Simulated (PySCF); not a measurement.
Energy and gradient calculation of C3H4F2 (part 1 of 2)

- system: C3H4F2
- method: wB97X/def2-TZVP, RKS (PySCF 2.14.0)

The geometry comes from this level: PBE0-D4/def2-TZVP. Figures and captions count atoms from 1; the log counts them from 0 in places.

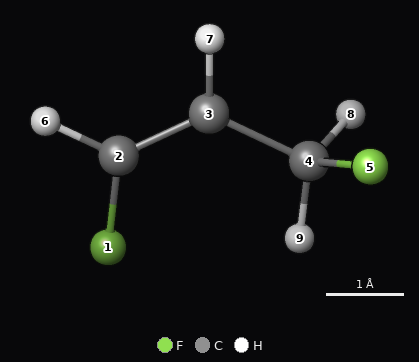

Figure 1. The input geometry (ball-and-stick view, seen at a tilt; atoms are numbered from 1 in the order of the input). Bond lengths as drawn: C–C 1.32 to 1.48 Å, C–F 1.34 to 1.39 Å and C–H 1.08 to 1.09 Å.

## Input (run.py)
```python
# FC=CCF
import pyscf.grad
from pyscf import gto, dft

mol = gto.M(
    atom=[
    ('F', (-1.771300, 0.696200, -0.764200)),
    ('C', (-0.756800, -0.083800, -1.148800)),
    ('C', (0.269900, -0.355400, -0.364300)),
    ('C', (0.439500, 0.155200, 1.019400)),
    ('F', (1.656600, 0.811400, 1.133700)),
    ('H', (-0.888900, -0.458700, -2.156900)),
    ('H', (1.042400, -1.001300, -0.765600)),
    ('H', (0.449800, -0.666700, 1.742700)),
    ('H', (-0.352600, 0.856800, 1.286900)),
],
    verbose=4,
    max_memory=1860,
    basis='def2-tzvp',
)

mf = dft.RKS(mol)
mf.xc = 'wb97x'
mf.grids.level = 5
mf.conv_tol = 1e-10
mf.kernel()
if not mf.converged:
    mf = mf.newton().run(mf.mo_coeff, mf.mo_occ)

etot = mf.e_tot
print(f'total energy: {etot:.8f} hartree')
grad = mf.Gradients().kernel()
mf.analyze()
```

Machine: 1 thread of Intel Xeon @ 2.50GHz (Skylake/Cascade Lake), 189 GiB of memory available, shared host.

Command:
```bash
OMP_NUM_THREADS=1 python run.py
```

## Log
```
PySCF version 2.14.0

[INPUT] num. atoms = 9
[INPUT] num. electrons = 40
[INPUT] charge = 0
[INPUT] spin (= nelec alpha-beta = 2S) = 0
[INPUT] symmetry False subgroup None
[INPUT] Mole.unit = angstrom
[INPUT] Symbol           X                Y                Z      unit          X                Y                Z       unit  Magmom
[INPUT]  1 F     -1.771300000000   0.696200000000  -0.764200000000 AA   -3.347271884442   1.315627327922  -1.444128704393 Bohr   0.0
[INPUT]  2 C     -0.756800000000  -0.083800000000  -1.148800000000 AA   -1.430144731071  -0.158359049239  -2.170917371900 Bohr   0.0
[INPUT]  3 C      0.269900000000  -0.355400000000  -0.364300000000 AA    0.510037081020  -0.671608664670  -0.688427227179 Bohr   0.0
[INPUT]  4 C      0.439500000000   0.155200000000   1.019400000000 AA    0.830534631746   0.293285494532   1.926386811382 Bohr   0.0
[INPUT]  5 F      1.656600000000   0.811400000000   1.133700000000 AA    3.130520297954   1.533323777472   2.142382507419 Bohr   0.0
[INPUT]  6 H     -0.888900000000  -0.458700000000  -2.156900000000 AA   -1.679777552126  -0.866817373338  -4.075950278074 Bohr   0.0
[INPUT]  7 H      1.042400000000  -1.001300000000  -0.765600000000 AA    1.969850512247  -1.892182768527  -1.446774320967 Bohr   0.0
[INPUT]  8 H      0.449800000000  -0.666700000000   1.742700000000 AA    0.849998810829  -1.259880407248   3.293225717280 Bohr   0.0
[INPUT]  9 H     -0.352600000000   0.856800000000   1.286900000000 AA   -0.666317431522   1.619117343527   2.431888549703 Bohr   0.0

nuclear repulsion = 168.442552190162
number of shells = 71
number of NR pGTOs = 262
number of NR cGTOs = 179
basis = def2-tzvp
ecp = {}

******** <class 'pyscf.dft.rks.RKS'> ********
method = RKS
initial guess = minao
damping factor = 0
level_shift factor = 0
DIIS = <class 'pyscf.scf.diis.CDIIS'>
diis_start_cycle = 1
diis_space = 8
diis_damp = 0
SCF conv_tol = 1e-10
SCF conv_tol_grad = None
SCF max_cycles = 50
direct_scf = True
direct_scf_tol = 1e-13
XC library pyscf.dft.libxc version 7.0.0
    S. Lehtola, C. Steigemann, M. J.T. Oliveira, and M. A.L. Marques.,  SoftwareX 7, 1–5 (2018)
XC functionals = wb97x
radial grids:
    Treutler-Ahlrichs [JCP 102, 346 (1995); DOI:10.1063/1.469408] (M4) radial grids

becke partition: Becke, JCP 88, 2547 (1988); DOI:10.1063/1.454033
pruning grids: <function nwchem_prune>
grids dens level: 5
symmetrized grids: False
atomic radii adjust function: <function treutler_atomic_radii_adjust>
small_rho_cutoff = 0
Set gradient conv threshold to 1e-05
Initial guess from minao.
tot grids = 310856
init E= -317.050545082005
  HOMO = -0.281173378480876  LUMO = -0.00428449263847952  gap/eV = 7.53453
cycle= 1 E= -316.342920123657  delta_E= 0.708  |g|=  0.7  |ddm|= 2.21
  HOMO = -0.368297954779864  LUMO = 0.0493988356988915  gap/eV = 11.36611
cycle= 2 E= -316.344372327651  delta_E= -0.00145  |g|= 0.79  |ddm|= 0.785
  HOMO = -0.379450993770092  LUMO = 0.0724527610934764  gap/eV = 12.29693
cycle= 3 E= -316.430204324192  delta_E= -0.0858  |g|= 0.0524  |ddm|= 0.387
  HOMO = -0.377947591866732  LUMO = 0.0776066881140629  gap/eV = 12.39626
cycle= 4 E= -316.430687738919  delta_E= -0.000483  |g|= 0.0225  |ddm|= 0.0522
  HOMO = -0.377151594796697  LUMO = 0.0782814041010411  gap/eV = 12.39296
cycle= 5 E= -316.430803897273  delta_E= -0.000116  |g|= 0.00874  |ddm|= 0.0247
  HOMO = -0.377337027958294  LUMO = 0.0782799363704392  gap/eV = 12.39797
cycle= 6 E= -316.430821654384  delta_E= -1.78e-05  |g|= 0.00169  |ddm|= 0.00859
  HOMO = -0.377313505189612  LUMO = 0.0783269268760236  gap/eV = 12.39861
cycle= 7 E= -316.430822810084  delta_E= -1.16e-06  |g|= 0.000817  |ddm|= 0.00266
  HOMO = -0.377308231007294  LUMO = 0.0783313225417857  gap/eV = 12.39858
cycle= 8 E= -316.430823056112  delta_E= -2.46e-07  |g|= 0.000189  |ddm|= 0.00158
  HOMO = -0.377324315139912  LUMO = 0.0783251832208798  gap/eV = 12.39885
cycle= 9 E= -316.430823072475  delta_E= -1.64e-08  |g|= 9.94e-05  |ddm|= 0.000472
  HOMO = -0.377319490048976  LUMO = 0.0783291293243167  gap/eV = 12.39883
cycle= 10 E= -316.43082307455  delta_E= -2.07e-09  |g|= 2.2e-05  |ddm|= 0.00015
  HOMO = -0.377316703220881  LUMO = 0.0783318292063591  gap/eV = 12.39883
cycle= 11 E= -316.430823074713  delta_E= -1.63e-10  |g|= 7.82e-06  |ddm|= 5.08e-05
  HOMO = -0.377318579491767  LUMO = 0.0783301115182766  gap/eV = 12.39883
cycle= 12 E= -316.43082307473  delta_E= -1.69e-11  |g|= 2.66e-06  |ddm|= 1.14e-05
  HOMO = -0.377318162877792  LUMO = 0.0783305297334813  gap/eV = 12.39883
```

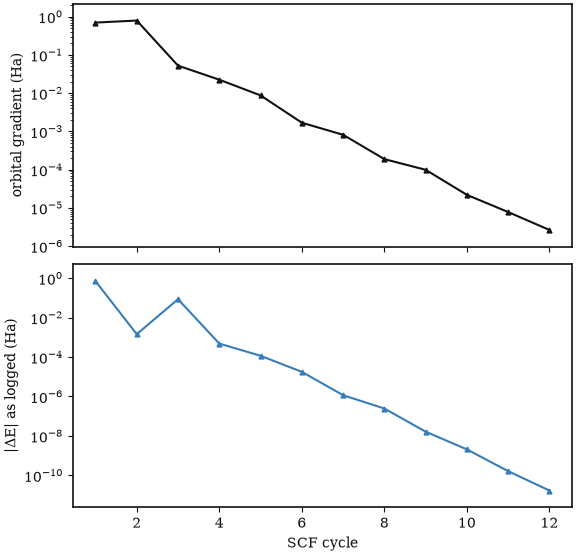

Figure 2. Convergence of the self-consistent field: orbital gradient and size of the energy change against the SCF cycle. The residual falls almost steadily, with no more than small rises.

```
Extra cycle  E= -316.430823074731  delta_E= -1.25e-12  |g|= 2.26e-06  |ddm|= 5.77e-06
converged SCF energy = -316.430823074731
total energy: -316.43082307 hartree

******** <class 'pyscf.grad.rks.Gradients'> for <class 'pyscf.dft.rks.RKS'> ********
unit = Eh/Bohr
grid_response = False
--------------- RKS gradients ---------------
         x                y                z
0 F     0.0032029287    -0.0025438281    -0.0014238942
1 C    -0.0052257891     0.0031444834     0.0000577883
2 C     0.0016538517     0.0008519167     0.0047327060
3 C     0.0033278338     0.0010802275    -0.0036340658
4 F    -0.0027826560    -0.0015138791    -0.0000071963
5 H     0.0000173707    -0.0001071169    -0.0002457578
6 H     0.0002680955    -0.0003370601    -0.0002105304
7 H    -0.0000284805    -0.0006846147     0.0005758886
8 H    -0.0004228144     0.0001065722     0.0001654360
----------------------------------------------
**** SCF Summaries ****
Total Energy =                        -316.430823074731393
Nuclear Repulsion Energy =             168.442552190162445
One-electron Energy =                 -769.282307360625168
Two-electron Energy =                  284.408932095731302
Two-electron Coulomb Energy =          323.056859545416046
DFT Exchange-Correlation Energy =      -38.647927449684737
HOMO-LUMO gap [eV] =                    12.398832464153678
**** MO energy ****
MO #1   energy= -24.763153803865   occ= 2
MO #2   energy= -24.721131225496   occ= 2
MO #3   energy= -10.3538303971447  occ= 2
MO #4   energy= -10.3406233432646  occ= 2
MO #5   energy= -10.2720758931065  occ= 2
MO #6   energy= -1.36656122372297  occ= 2
MO #7   energy= -1.3171697872579   occ= 2
MO #8   energy= -0.94120050771032  occ= 2
MO #9   energy= -0.828981140829114 occ= 2
MO #10  energy= -0.723308297912602 occ= 2
MO #11  energy= -0.665323061881338 occ= 2
MO #12  energy= -0.634724733479574 occ= 2
MO #13  energy= -0.61337506194987  occ= 2
MO #14  energy= -0.590968457444647 occ= 2
MO #15  energy= -0.589353365260326 occ= 2
MO #16  energy= -0.543095320340274 occ= 2
MO #17  energy= -0.507232641736401 occ= 2
MO #18  energy= -0.457481009431758 occ= 2
MO #19  energy= -0.456649999902256 occ= 2
MO #20  energy= -0.377318162877792 occ= 2
MO #21  energy= 0.0783305297334813 occ= 0
MO #22  energy= 0.137333920054479  occ= 0
MO #23  energy= 0.149577513684458  occ= 0
MO #24  energy= 0.183162235437343  occ= 0
MO #25  energy= 0.191522225319138  occ= 0
MO #26  energy= 0.195038731445796  occ= 0
MO #27  energy= 0.223123653545141  occ= 0
MO #28  energy= 0.25647129340809   occ= 0
MO #29  energy= 0.282049360861256  occ= 0
MO #30  energy= 0.297264245989681  occ= 0
MO #31  energy= 0.334701925248197  occ= 0
MO #32  energy= 0.36292428076971   occ= 0
MO #33  energy= 0.37012868388676   occ= 0
MO #34  energy= 0.377007110257641  occ= 0
MO #35  energy= 0.424463742638632  occ= 0
MO #36  energy= 0.429851772919294  occ= 0
MO #37  energy= 0.444971881189801  occ= 0
MO #38  energy= 0.469718090118952  occ= 0
MO #39  energy= 0.487558549554573  occ= 0
MO #40  energy= 0.505644760952785  occ= 0
MO #41  energy= 0.525081821320867  occ= 0
MO #42  energy= 0.551876969231932  occ= 0
MO #43  energy= 0.574511796753507  occ= 0
MO #44  energy= 0.620475185780773  occ= 0
MO #45  energy= 0.662246194230647  occ= 0
MO #46  energy= 0.675927926091353  occ= 0
MO #47  energy= 0.681437352650793  occ= 0
MO #48  energy= 0.732960169835152  occ= 0
MO #49  energy= 0.750562234076249  occ= 0
MO #50  energy= 0.765288433765895  occ= 0
MO #51  energy= 0.810597394211815  occ= 0
MO #52  energy= 0.841333858565708  occ= 0
MO #53  energy= 0.851587548904337  occ= 0
MO #54  energy= 0.889907491903944  occ= 0
MO #55  energy= 0.966670203112894  occ= 0
MO #56  energy= 0.995755061423021  occ= 0
MO #57  energy= 1.01908867358682   occ= 0
MO #58  energy= 1.04244083952028   occ= 0
MO #59  energy= 1.06078106586674   occ= 0
MO #60  energy= 1.07180675850713   occ= 0
MO #61  energy= 1.12000028616007   occ= 0
MO #62  energy= 1.14142619894422   occ= 0
MO #63  energy= 1.21361000242803   occ= 0
MO #64  energy= 1.25306015920843   occ= 0
MO #65  energy= 1.2812547724492    occ= 0
MO #66  energy= 1.32904766582902   occ= 0
MO #67  energy= 1.35383089865093   occ= 0
MO #68  energy= 1.45484785384431   occ= 0
MO #69  energy= 1.51071216831865   occ= 0
MO #70  energy= 1.52377812700864   occ= 0
MO #71  energy= 1.59479531521506   occ= 0
MO #72  energy= 1.62581336621369   occ= 0
MO #73  energy= 1.65612616241569   occ= 0
MO #74  energy= 1.69221450134863   occ= 0
MO #75  energy= 1.73386620794009   occ= 0
MO #76  energy= 1.77141524103484   occ= 0
MO #77  energy= 1.81485884803513   occ= 0
MO #78  energy= 1.82130409164293   occ= 0
MO #79  energy= 1.8746756055576    occ= 0
MO #80  energy= 1.9625820616927    occ= 0
MO #81  energy= 1.9802774690174    occ= 0
MO #82  energy= 2.00839337233266   occ= 0
MO #83  energy= 2.03510269674422   occ= 0
MO #84  energy= 2.1004654770519    occ= 0
MO #85  energy= 2.11133011271904   occ= 0
MO #86  energy= 2.18741542609009   occ= 0
MO #87  energy= 2.22499683957138   occ= 0
MO #88  energy= 2.2659167930379    occ= 0
MO #89  energy= 2.29691586454099   occ= 0
MO #90  energy= 2.33676369324611   occ= 0
MO #91  energy= 2.37873575246376   occ= 0
MO #92  energy= 2.4188604503341    occ= 0
MO #93  energy= 2.44781491276569   occ= 0
MO #94  energy= 2.4758942519555    occ= 0
MO #95  energy= 2.52252298734265   occ= 0
MO #96  energy= 2.52849380022354   occ= 0
MO #97  energy= 2.59837823138282   occ= 0
MO #98  energy= 2.62314151518484   occ= 0
MO #99  energy= 2.64213562931293   occ= 0
MO #100 energy= 2.6873651296809    occ= 0
MO #101 energy= 2.69823092106002   occ= 0
MO #102 energy= 2.74159218826392   occ= 0
MO #103 energy= 2.81684585183451   occ= 0
MO #104 energy= 2.8378811138296    occ= 0
MO #105 energy= 2.87019331476183   occ= 0
MO #106 energy= 2.89288236747861   occ= 0
MO #107 energy= 2.92366543304393   occ= 0
MO #108 energy= 2.97889576048111   occ= 0
MO #109 energy= 2.99891674121386   occ= 0
MO #110 energy= 3.05447302217816   occ= 0
MO #111 energy= 3.09054016185495   occ= 0
MO #112 energy= 3.12708517046853   occ= 0
MO #113 energy= 3.13584963534837   occ= 0
MO #114 energy= 3.15380127255085   occ= 0
MO #115 energy= 3.18420781642022   occ= 0
MO #116 energy= 3.18880466980652   occ= 0
MO #117 energy= 3.24533685404391   occ= 0
```

Cost: the PySCF run behind this (9 atoms in its input) needed 8.1 min (wall time) on one thread of Intel Xeon at 2.5 GHz (Skylake/Cascade Lake). The machine was shared with other jobs.
